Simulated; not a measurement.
# Atoms in ZrPt

ZrPt, orthorhombic, space group Cmcm (No. 63), with a = 3.397 Å, b = 10.303 Å and c = 4.272 Å. The picture shows the structure after relaxing cell and atoms with PBEsol.

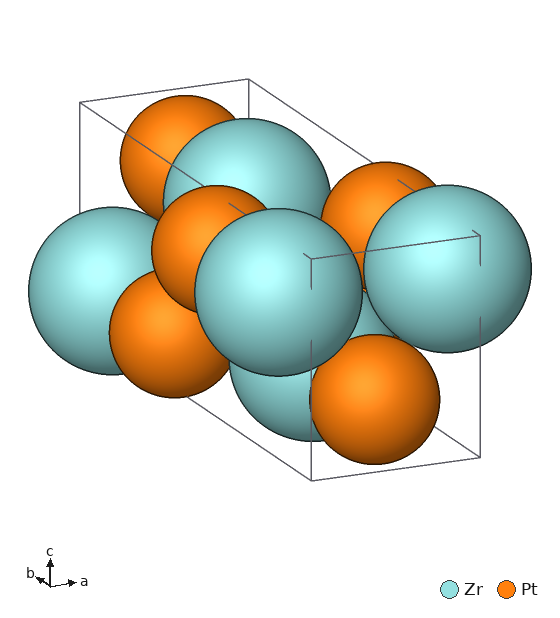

Balls are drawn so that nearest neighbours touch.

Around each Zr lie eight Zr and seven Pt, seven at 2.75–2.94 Å and eight at 3.40–3.62 Å. Around each Pt lie seven Zr, five at 2.75–2.78 Å and two at 2.94 Å.

With 4 formula units in a cell of 149.5 Å³ the density is 12.72 g/cm³. Whether ZrPt takes this structure at room conditions isn't tested here.

The run (cell relaxation, PBEsol, ZrPt, 4 atoms, k-mesh 16×16×12, cutoff 420 eV) took 1.7 min on 4 threads of Arm Neoverse V2, shared host.
